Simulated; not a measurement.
# C2H9FGeN2Si (singlet): from a generated start to a stationary point

Where does this start of C2H9FGeN2Si (singlet) end when it is relaxed?

The runs use an electronic-structure code, Gaussian basis; RKS PBE0/def2-SVP.

1 further run of the same task is left out (it didn't finish).

## 1. Starting geometry

16 atoms, charge 0, spin multiplicity 1.

Atoms are counted from 1 here; the program's logs count them from 0.

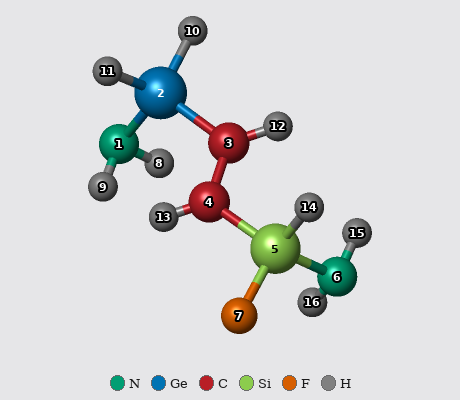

Start geometry, drawn with nitrogen teal, germanium blue, carbon red, silicon green, fluorine orange, hydrogen grey; atoms are numbered from 1 in the order of the file.

The start is a generated structure. Sticks and bond lists go by distance. No spin-orbit coupling is included. 

## 2. Relaxation

Input file in.yaml:

```yaml
crystal:
  periodic: [false, false, false]
  atoms:
    - {symbol: N, position_ang: [0.629900, -1.930200, -2.310200]}
    - {symbol: Ge, position_ang: [-0.186000, -2.274700, -0.666600]}
    - {symbol: C, position_ang: [-0.519600, -0.634500, 0.284500]}
    - {symbol: C, position_ang: [0.606700, 0.178500, 0.603600]}
    - {symbol: Si, position_ang: [0.256800, 1.737700, 1.510600]}
    - {symbol: N, position_ang: [-0.809100, 2.838400, 0.573200]}
    - {symbol: F, position_ang: [1.762100, 2.510400, 1.794400]}
    - {symbol: H, position_ang: [-0.017400, -1.189600, -2.802000]}
    - {symbol: H, position_ang: [1.477600, -1.360200, -2.088700]}
    - {symbol: H, position_ang: [-1.530300, -3.000800, -0.854600]}
    - {symbol: H, position_ang: [0.767100, -3.177300, 0.168300]}
    - {symbol: H, position_ang: [-1.483700, -0.373300, 0.600700]}
    - {symbol: H, position_ang: [1.497200, -0.068300, 0.305700]}
    - {symbol: H, position_ang: [-0.404400, 1.462000, 2.839400]}
    - {symbol: H, position_ang: [-1.709400, 2.296100, 0.433600]}
    - {symbol: H, position_ang: [-0.360400, 2.963300, -0.347400]}
basis:
  gaussian: {orbitals: def2-SVP}
hamiltonian: {xc: pbe0}
relax: {f_tol: 0.01, max_steps: 150}
```

The run is started by

```
$ dft run in.yaml --threads 2 --pin off --events-out ev --progress --plain --max-ram 34560MiB --backend cuda --devices 0, --max-vram 37GiB
```

Log, cut to the lines that bear on the results:

```text
Functional definition: PBE0
  name "PBE0"
  cite "Adamo & Barone, J. Chem. Phys. 110, 6158 (1999) doi:10.1063/1.478522"
  cite "Perdew, Burke & Ernzerhof, Phys. Rev. Lett. 77, 3865 (1996) doi:10.1103/PhysRevLett.77.3865"
  parent pbe
[...]
1793 factors; integrals over basis functions are off by at most 3.5e-4 eV
[...]
mean field -72279.52105994 eV, -2656.2234061338 hartree, gradient 2.8e-5 eV, S^2 0.000000; 0 other end points of the search recorded, 0 dependent functions left out
[...]
reference -72279.52109550 eV, -2656.2234074404 hartree; 45, 45 occupied and 120, 120 virtual orbitals, 1793 factors
relax step   1: F+E_penalty+E_count = -72279.52105994 eV  Δ(F+E_penalty+E_count) = +0.000e0 eV  max|allowed force component| = 8.833e0 eV/Å  Δτ_max = 0.0000 Å  (29 SCF iters, accepted)
[...]
relax step   7: F+E_penalty+E_count = -72280.76011836 eV  Δ(F+E_penalty+E_count) = -4.257e-2 eV  max|allowed force component| = 4.248e-1 eV/Å  Δτ_max = 0.2000 Å  (29 SCF iters, accepted)
[...]
relax step  13: F+E_penalty+E_count = -72280.89037941 eV  Δ(F+E_penalty+E_count) = -1.089e-2 eV  max|allowed force component| = 1.329e-1 eV/Å  Δτ_max = 0.1000 Å  (29 SCF iters, accepted)
[...]
relax step  19: F+E_penalty+E_count = -72280.90449197 eV  Δ(F+E_penalty+E_count) = +3.115e-5 eV  max|allowed force component| = 1.291e-1 eV/Å  Δτ_max = 0.0895 Å  (29 SCF iters, rejected (line search))
[...]
Total energy: -72280.90726155 eV, -2656.2743481033 hartree
Atom 0 at     0.443996    -2.221269    -2.552967 Å, force    -0.001315     0.002175    -0.003406 eV/Å
Atom 1 at     0.067937    -2.235208    -0.752399 Å, force     0.001108     0.000260    -0.002652 eV/Å
Atom 2 at    -0.304830    -0.482415     0.027609 Å, force     0.004350    -0.000691     0.005158 eV/Å
Atom 3 at     0.467532     0.090393     0.967817 Å, force    -0.003316     0.005300    -0.004492 eV/Å
Atom 4 at     0.104945     1.761890     1.705723 Å, force    -0.001372    -0.007291    -0.002759 eV/Å
Atom 5 at    -0.878777     2.650657     0.622692 Å, force     0.002082     0.005037     0.003155 eV/Å
Atom 6 at     1.560521     2.449263     1.997473 Å, force     0.002384     0.001359     0.001413 eV/Å
Atom 7 at    -0.358271    -2.036972    -3.149668 Å, force     0.003435    -0.000367     0.001859 eV/Å
Atom 8 at     1.197375    -1.594674    -2.824828 Å, force    -0.002209    -0.002166     0.000538 eV/Å
Atom 9 at    -1.162155    -3.150429    -0.597330 Å, force     0.002437     0.000901     0.001073 eV/Å
Atom 10 at     1.300001    -2.800942    -0.021294 Å, force    -0.001994    -0.001684     0.000494 eV/Å
Atom 11 at    -1.187622     0.070739    -0.326066 Å, force    -0.003870     0.000598    -0.000250 eV/Å
Atom 12 at     1.351931    -0.455018     1.330723 Å, force     0.000501    -0.001325     0.002221 eV/Å
Atom 13 at    -0.587176     1.734703     3.022331 Å, force     0.000462     0.000246    -0.000534 eV/Å
Atom 14 at    -1.421696     3.442826     0.946059 Å, force    -0.000316    -0.000501    -0.003892 eV/Å
Atom 15 at    -0.616611     2.753957    -0.351375 Å, force    -0.002366    -0.001852     0.002075 eV/Å
Dipole moment:    -0.363175     0.304101    -0.365487 e Å
```

It took 47 s on 1 × NVIDIA H100 80GB HBM3 with 2 threads of AMD EPYC 7R13 (Zen 3), shared host; peak host memory 0.98 GiB.

Relaxation path: (the energy doesn't fall at every step)

```tsv
step	energy from step 1 (eV)	largest force component (eV/Å)
1	0.0000	8.8332
2	-0.9055	2.0041
3	-1.0614	0.6721
4	-1.1321	0.3553
5	-1.1607	0.5656
6	-1.1965	0.2082
7	-1.2391	0.4248
8	-1.2740	0.3647
9	-1.3228	0.2032
10	-1.3381	0.4299
11	-1.3366	0.5082
12	-1.3584	0.2263
13	-1.3693	0.1329
14	-1.3784	0.0861
15	-1.2992	0.7727
16	-1.3810	0.0557
17	-1.3823	0.1230
18	-1.3835	0.0687
19	-1.3834	0.1291
20	-1.3846	0.0352
21	-1.3848	0.1111
22	-1.3855	0.0708
23	-1.3858	0.0440
24	-1.3860	0.0170
25	-1.3861	0.0112
26	-1.3862	0.0073
```

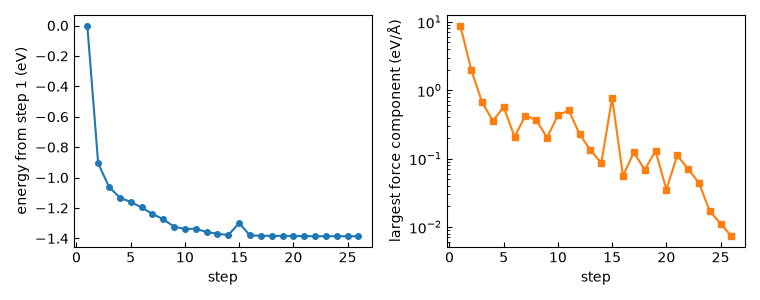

Energy and force, step by step.

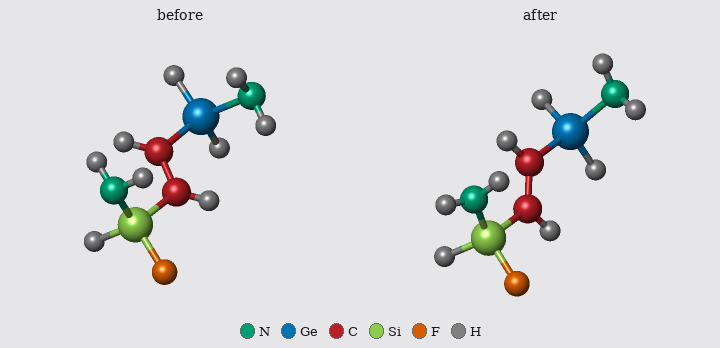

Before and after, at one scale.

Distances of close pairs at the start and the end, largest changes first:

```tsv
bond	before (Å)	after (Å)	change (Å)
C4–H13	0.971	1.101	+0.130
Si5–N6	1.796	1.712	-0.084
N1–H8	1.100	1.017	-0.083
C3–C4	1.425	1.345	-0.080
Si5–F7	1.716	1.636	-0.080
C3–H12	1.048	1.100	+0.052
N6–H15	1.060	1.013	-0.047
Ge2–C3	1.925	1.954	+0.029
```

Mulliken charges at the end point, from the report:

N1 -0.41; Ge2 0.48; C3 -0.20; C4 -0.29; Si5 0.80; N6 -0.42; F7 -0.36; H8 0.13; H9 0.13; H10 -0.08; H11 -0.08; H12 0.05; H13 0.06; H14 -0.11; H15 0.15; H16 0.14

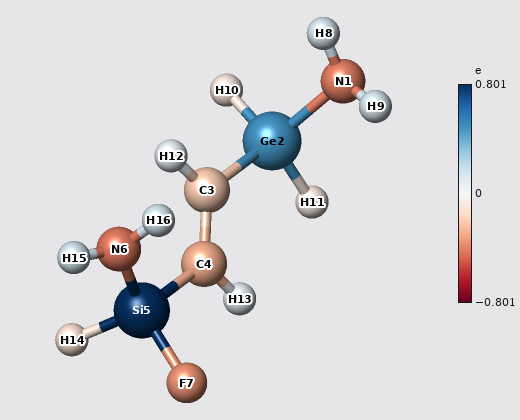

Mulliken charges at the end point, from the report, as colours on the atoms.

At the end: Bond lengths: N1–Ge2 1.839 Å, N1–H8 1.017 Å, N1–H9 1.017 Å, Ge2–C3 1.954 Å, Ge2–H10 1.541 Å, Ge2–H11 1.540 Å, C3–C4 1.345 Å, C3–H12 1.100 Å, C4–Si5 1.863 Å, C4–H13 1.101 Å, Si5–N6 1.712 Å, Si5–F7 1.636 Å, Si5–H14 1.488 Å, N6–H15 1.013 Å, N6–H16 1.014 Å. Angles: Ge2–N1–H8 114.5°, Ge2–N1–H9 114.7°, H8–N1–H9 108.4°, N1–Ge2–C3 115.0°, N1–Ge2–H10 105.4°, N1–Ge2–H11 107.7°, C3–Ge2–H10 109.9°, C3–Ge2–H11 107.0°, H10–Ge2–H11 111.9°, Ge2–C3–C4 123.5°, Ge2–C3–H12 118.4°, C4–C3–H12 118.1°, C3–C4–Si5 123.2°, C3–C4–H13 118.7°, Si5–C4–H13 118.1°, C4–Si5–N6 109.1°, C4–Si5–F7 105.9°, C4–Si5–H14 115.1° and more.

## 3. Outcome

```
                  quantity           value
                     steps              26
             energy gained        1.386 eV
shift from the start (rms)         0.677 Å
              total energy  -72280.9073 eV
             dipole moment          2.87 D
```

The bonds of the start are those of the end. C4–H13 went from 0.971 to 1.101 Å. No vibrations were run, so this is a stationary point, not a proven minimum, and this spin need not be the ground state's.
